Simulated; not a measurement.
# Counting the atoms in a cell of SrLaAlO₄

SrLaAlO₄, tetragonal, space group I4mm (No. 107), with a = 3.753 Å and c = 12.414 Å. This is the relaxed structure, by PBEsol.

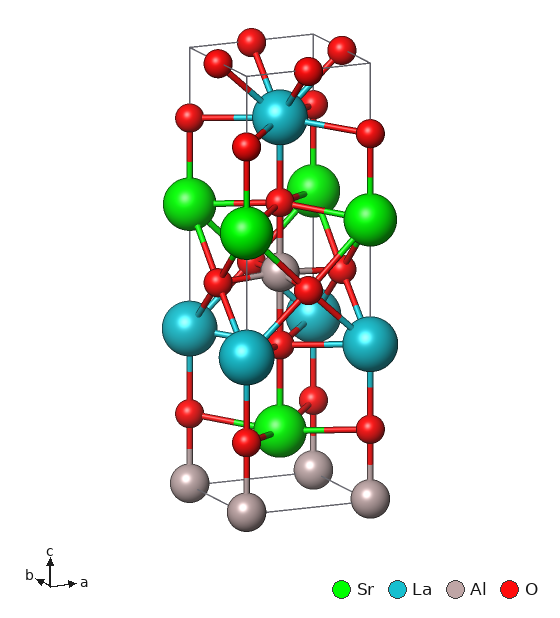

An atom on a face belongs half to this cell, one on an edge a quarter and one at a corner an eighth, since the neighbouring cells share it. That gives:

| element | place | drawn | share of each | atoms |
| --- | --- | --- | --- | --- |
| Sr | on an edge | 4 | 1/4 | 1 |
| Sr | inside | 1 | 1 | 1 |
| La | on an edge | 4 | 1/4 | 1 |
| La | inside | 1 | 1 | 1 |
| Al | on an edge | 4 | 1/4 | 1 |
| Al | inside | 1 | 1 | 1 |
| O | on an edge | 8 | 1/4 | 2 |
| O | on a face | 8 | 1/2 | 4 |
| O | inside | 2 | 1 | 2 |

So the cell holds 2 Sr, 2 La, 2 Al and 8 O, which is two formula units of SrLaAlO₄.

Its volume is 174.83 Å³ and the atoms in it weigh 635.01 u, so the density is 635.01 × 1.6605 / 174.83 = 6.03 g/cm³.

The run says nothing on whether this crystal structure is the stable one.

Cost of the run (cell relaxation, PBEsol, SrLaAlO4, 7 atoms, k-mesh 10×10×10, cutoff 420 eV): 75 s of wall time on 4 threads of Arm Neoverse V2, shared host.
